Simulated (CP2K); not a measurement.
**PN (phosphorus nitride) at B3LYP/aug-cc-pVTZ**

What is the vertical ionisation energy of PN (phosphorus nitride) at B3LYP/aug-cc-pVTZ? 

The results are computed with CP2K 2026.2.

2 further runs of the same task are left out: 2 that didn't finish.

**The experiment to reproduce.**

NIST CCCBDB quotes, for the gas: dipole moment 2.75 D.

How close the calculation comes is told below.

## Step 1: The molecule

PN: 2 atoms, total charge 0, spin state singlet. SMILES: `N#P`. The bond length is the measured one.

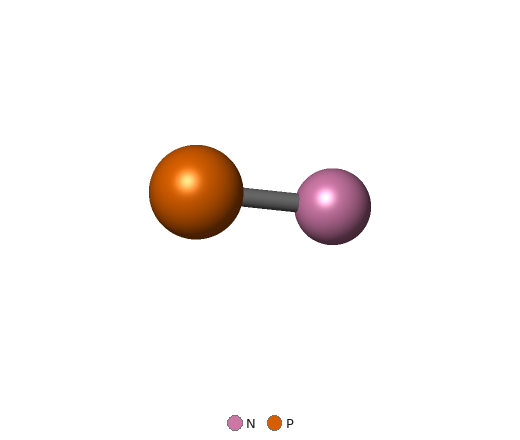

Viewed from a chosen angle; nitrogen pink, phosphorus orange.

## Step 2: A single-point energy at B3LYP/aug-cc-pVTZ

Input file calc.inp:

```
&GLOBAL
    PROJECT calc
    RUN_TYPE ENERGY
    PRINT_LEVEL MEDIUM
&END
&FORCE_EVAL
    METHOD QUICKSTEP
    &DFT
        BASIS_SET_FILE_NAME ./aug_cc_pvtz.basis
        POTENTIAL_FILE_NAME POTENTIAL
        &QS
            METHOD GAPW
            EPS_DEFAULT 1.0E-10
        &END
        &MGRID
            CUTOFF 280
            REL_CUTOFF 50
            NGRIDS 4
        &END
        &POISSON
            PERIODIC NONE
            POISSON_SOLVER MULTIPOLE
        &END
        &SCF
            SCF_GUESS ATOMIC
            EPS_SCF 1.0E-07
            MAX_SCF 150
            ADDED_MOS 10
            &DIAGONALIZATION
                ALGORITHM STANDARD
            &END
            &MIXING
                METHOD DIRECT_P_MIXING
                ALPHA 0.4
            &END
        &END
        &XC
            &XC_FUNCTIONAL
                &HYB_GGA_XC_B3LYP
                &END
            &END
            &HF
                FRACTION 0.2
                &SCREENING
                    EPS_SCHWARZ 1.0E-10
                &END
                &MEMORY
                    MAX_MEMORY 1050
                &END
            &END
        &END
        &PRINT
            &MOMENTS
                PERIODIC F
                REFERENCE COM
                MAX_MOMENT 1
            &END
            &MO ON
                ENERGIES T
                OCCUPATION_NUMBERS T
                NDIGITS 6
                &EACH
                    QS_SCF 0
                &END
                ADD_LAST NUMERIC
            &END
            &LOWDIN ON
            &END
            &HIRSHFELD OFF
            &END
        &END
    &END
    &SUBSYS
        &CELL
            ABC 8.6 8.6 10.1
            PERIODIC NONE
        &END
        &COORD
            N      0.000000     0.000000     0.000000
            P      0.000000     0.000000     1.490866
        &END
        &TOPOLOGY
            &CENTER_COORDINATES
            &END
        &END
        &KIND N
            BASIS_SET aug-cc-pVTZ
            POTENTIAL ALL
            LEBEDEV_GRID 194
            RADIAL_GRID 100
        &END
        &KIND P
            BASIS_SET aug-cc-pVTZ
            POTENTIAL ALL
            LEBEDEV_GRID 194
            RADIAL_GRID 100
        &END
    &END
&END
```

On the command line:

```bash
OMP_NUM_THREADS=1 cp2k.psmp calc.inp > calc.out
```

The program printed:

```text
CP2K| version string:                                       CP2K version 2026.2
[...]
 GLOBAL| Method name                                                        CP2K
[...]
 GLOBAL| Run type                                                         ENERGY
[...]
 DFT| Spin restricted Kohn-Sham (RKS) calculation                            RKS
 DFT| Multiplicity                                                             1
[...]
 DFT| Charge                                                                   0
[...]
 FUNCTIONAL| HYB_GGA_XC_B3LYP:
[...]
 QS| Method:                                                                GAPW
[...]
 QS| Density cutoff [a.u.]:                                                140.0
[...]
 QS| Relative density cutoff [a.u.]:                                        25.0
[...]
                             - Atoms:                                          2
[...]
                             - Spherical basis functions:                     96
[...]
 Number of electrons:                                                         22
[...]
     1 P_Mix/Diag. 0.40E+00   15.3     0.88717324      -396.2266686971 -3.96E+02
[...]
    21 DIIS/Diag.  0.12E-07    1.2     5.4407E-09      -396.1174839939 -5.68E-14
  *** SCF run converged in    21 steps ***
[...]
  Overlap energy of the core charge distribution:               0.00000202141937
  Self energy of the core charge distribution:               -195.40731662486505
  Core Hamiltonian energy:                                   -201.31151980667133
  Hartree energy:                                              32.40969557362300
  Exchange-correlation energy:                                 -4.24914375349850
  Hartree-Fock Exchange energy:                                -5.81787114244934
[...]
                     Mulliken Population Analysis
 #  Atom  Element  Kind  Atomic population                           Net charge
       1     N        1          7.526358                             -0.526358
       2     P        2         14.473642                              0.526358
 # Total charge                             22.000000                 -0.000000
[...]
  Dipole moment [Debye]
    X=  0.1262003E-09 Y=  0.1261947E-09 Z=  0.2872237E+01  Total=      2.8722373
 ENERGY| Total FORCE_EVAL ( QS ) energy [hartree]           -396.117483993858627
[...]
```

It took 41 s on 1 thread of Intel Xeon 6975P-C (Granite Rapids), shared host; peak memory 0.64 GiB.

## Step 3: The doublet cation

Input file molecule.xyz:

```xyz
2

N      0.000000     0.000000     0.000000
P      0.000000     0.000000     1.490866
```

Input file mol.inp:

```
&GLOBAL
    PROJECT_NAME mol
    RUN_TYPE ENERGY
    PRINT_LEVEL MEDIUM
&END GLOBAL
&FORCE_EVAL
    METHOD QUICKSTEP
    &DFT
        BASIS_SET_FILE_NAME ./aug_cc_pvtz.basis
        POTENTIAL_FILE_NAME POTENTIAL
        CHARGE 1
        MULTIPLICITY 2
        LSD T
        &QS
            METHOD GAPW
            EPS_DEFAULT 1.0E-10
        &END QS
        &MGRID
            CUTOFF 280
            REL_CUTOFF 50
            NGRIDS 4
        &END MGRID
        &POISSON
            PERIODIC NONE
            POISSON_SOLVER MULTIPOLE
        &END POISSON
        &SCF
            SCF_GUESS ATOMIC
            EPS_SCF 1.0E-06
            MAX_SCF 30
            &OT
                MINIMIZER DIIS
                PRECONDITIONER FULL_ALL
            &END OT
            &OUTER_SCF
                EPS_SCF 1.0E-06
                MAX_SCF 5
            &END OUTER_SCF
        &END SCF
        &XC
            &XC_FUNCTIONAL
                &HYB_GGA_XC_B3LYP
                &END HYB_GGA_XC_B3LYP
            &END XC_FUNCTIONAL
            &HF
                FRACTION 0.2
                &SCREENING
                    EPS_SCHWARZ 1.0E-10
                &END SCREENING
                &MEMORY
                    MAX_MEMORY 1050
                &END MEMORY
            &END HF
        &END XC
        &PRINT
            &MOMENTS
                PERIODIC F
                REFERENCE COM
                MAX_MOMENT 1
            &END MOMENTS
            &MO_CUBES
                NLUMO 5
                NHOMO -1
                WRITE_CUBE F
            &END MO_CUBES
            &LOWDIN ON
            &END LOWDIN
            &HIRSHFELD OFF
            &END HIRSHFELD
        &END PRINT
    &END DFT
    &SUBSYS
        &CELL
            ABC 8.6 8.6 10.1
            PERIODIC NONE
        &END CELL
        &TOPOLOGY
            COORD_FILE_NAME molecule.xyz
            COORD_FILE_FORMAT XYZ
            &CENTER_COORDINATES
            &END CENTER_COORDINATES
        &END TOPOLOGY
        &KIND N
            BASIS_SET aug-cc-pVTZ
            POTENTIAL ALL
            LEBEDEV_GRID 194
            RADIAL_GRID 100
        &END KIND
        &KIND P
            BASIS_SET aug-cc-pVTZ
            POTENTIAL ALL
            LEBEDEV_GRID 194
            RADIAL_GRID 100
        &END KIND
    &END SUBSYS
&END FORCE_EVAL
```

On the command line:

```bash
OMP_NUM_THREADS=1 cp2k.psmp -i mol.inp -o mol.out
```

The program printed:

```text
CP2K| version string:                                       CP2K version 2026.2
[...]
 GLOBAL| Method name                                                        CP2K
[...]
 GLOBAL| Run type                                                         ENERGY
[...]
 DFT| Spin unrestricted (spin-polarized) Kohn-Sham calculation               UKS
 DFT| Multiplicity                                                             2
[...]
 DFT| Charge                                                                   1
[...]
 FUNCTIONAL| HYB_GGA_XC_B3LYP:
[...]
 QS| Method:                                                                GAPW
[...]
 QS| Density cutoff [a.u.]:                                                140.0
[...]
 QS| Relative density cutoff [a.u.]:                                        25.0
[...]
                             - Atoms:                                          2
[...]
                             - Spherical basis functions:                     96
[...]
 Number of electrons:                                                         11
[...]
     1 OT DIIS     0.15E+00   15.9     0.52995569      -327.8527893854 -3.28E+02
[...]
    14 OT DIIS     0.15E+00    2.0     0.00000066      -395.6819612457 -6.76E-08
  *** SCF run converged in    14 steps ***
[...]
  Overlap energy of the core charge distribution:               0.00000202141937
  Self energy of the core charge distribution:               -195.40731662486505
  Core Hamiltonian energy:                                   -201.59459349162154
  Hartree energy:                                              32.88895042669503
  Exchange-correlation energy:                                 -3.99826634495811
  Hartree-Fock Exchange energy:                                -5.76207082052348
[...]
                     Mulliken Population Analysis
 #  Atom  Element  Kind  Atomic population (alpha,beta) Net charge  Spin moment
       1     N        1         4.051325     3.105009    -0.156334     0.946315
       2     P        2         6.948675     6.894991     1.156334     0.053685
 # Total charge and spin       11.000000    10.000000     1.000000     1.000000
[...]
  Dipole moment [Debye]
    X= -0.4885256E-04 Y=  0.1625772E-04 Z=  0.1998369E+01  Total=      1.9983695
[...]
 WARNING : did not converge in ot_eigensolver
 number of iterations          299  exceeded maximum
 current gradient / target gradient   1.8028605707065331E-004  /    1.0000000000000001E-005
[...]
 WARNING : did not converge in ot_eigensolver
 number of iterations          299  exceeded maximum
 current gradient / target gradient   2.4887820294196842E-004  /    1.0000000000000001E-005
[...]
 HOMO - LUMO gap [eV] :    2.951082
 ENERGY| Total FORCE_EVAL ( QS ) energy [hartree]           -395.681961245676121
[...]
```

It took 2.8 min on 1 thread of Intel Xeon 6975P-C (Granite Rapids), shared host; peak memory 0.74 GiB.

## Step 4: What came out

At B3LYP/aug-cc-pVTZ:

| quantity | value |
| --- | --- |
| singlet PN: total energy | -396.11748 Eh |
| singlet PN: dipole moment | 2.87 D |
| singlet PN: HOMO energy | -9.02 eV |
| singlet PN: LUMO energy | -2.62 eV |
| singlet PN: HOMO–LUMO gap | 6.40 eV |
| doublet cation: total energy | -395.68196 Eh |
| doublet cation: HOMO energy (highest over α and β) | -17.63 eV |
| doublet cation: LUMO energy (lowest over α and β) | -14.68 eV |
| doublet cation: ⟨S²⟩ | 0.782 |
| vertical ionisation energy (to the doublet cation) | 11.851 eV |

The vertical ionisation energy comes to 11.85 eV (273 kcal/mol). The negative HOMO energy of the first species, 9.02 eV, lies 2.83 eV below that difference. At B3LYP/aug-cc-pVTZ: Experiment gives 2.75 D for the dipole moment (NIST CCCBDB), so the computed value is 0.12 D (4 %) too high.
